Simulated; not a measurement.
# Relaxation around Se on the O site in La₂O₃

Se on the O site in La₂O₃, a crystal with space group P3̄m1: neutral, in a supercell of 90 atoms. The atoms were relaxed with PBEsol.

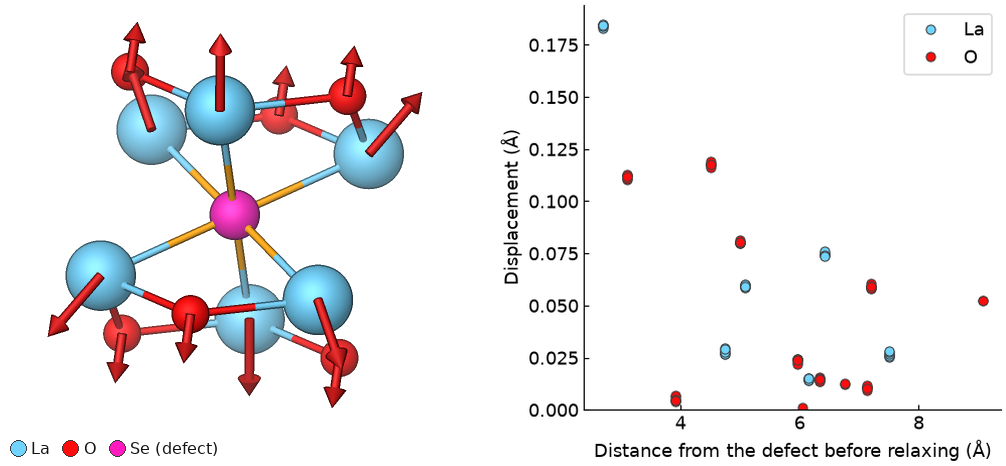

Left: the surroundings of the defect before relaxing, with arrows 8 times as long as the displacements. Right: how far each other atom moves.

The nearest neighbours of the Se atom are six La. Their distance from it grows from 2.70 to 2.87 Å on average. The largest displacement of another atom is 0.19 Å; beyond 5.9 Å, half the shortest distance between a defect and its periodic image, no atom moves by more than 0.08 Å.

Measured cost: 5.1 min on 4 threads of Arm Neoverse V1, shared host (relaxation of atoms, PBEsol, La36SeO53, 90 atoms, k-mesh 1×1×1, cutoff 420 eV).
